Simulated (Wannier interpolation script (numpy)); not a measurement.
# Where the Berry curvature of GaFe₃ sits

GaFe₃ in the cubic space group Fm3̄m; a = 5.783 Å. The curvature comes from a PBE run with spin–orbit coupling in the unnamed code, interpolated by Wannier functions on 4 × 4 × 4 k-points. The map shows the z component of the Berry curvature of the filled states on the plane through Γ at right angles to [1 0 1], over one repeat of the reciprocal lattice. x, y and z run along the cube edges. The majority spins point along +z; turning them round would reverse the colours.

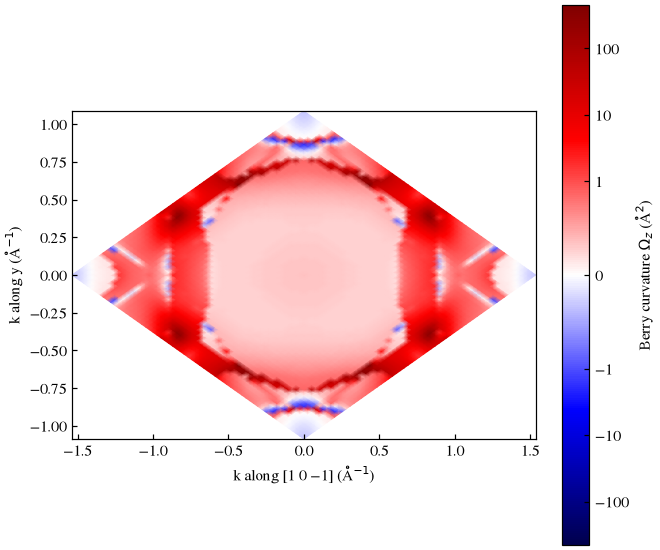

The curvature is very uneven: 1.6 % of the points hold half of its total size. Sampled on 61 × 61 points, the values run from −2.1 to 458 Å², and the colour scale is logarithmic away from zero. The points lie 0.031 Å⁻¹ apart; finer structure doesn't show, so thin lines can break up into dashes, and the extremes depend on the spacing. Large values arise where a filled and an empty band nearly touch. Sums over the zone, such as the Hall conductivity, therefore need dense meshes.

Unless a measurement is named, the values are calculated.

Measured cost: 5.7 min on 16 threads of Arm Neoverse N1, shared host (Wannier interpolation script, sums over meshes up to 96×96×96, PBE, spin-orbit, GaFe3, 4 atoms, k-mesh 4×4×4, cutoff 860 eV). The earlier runs whose files it reads are not counted.
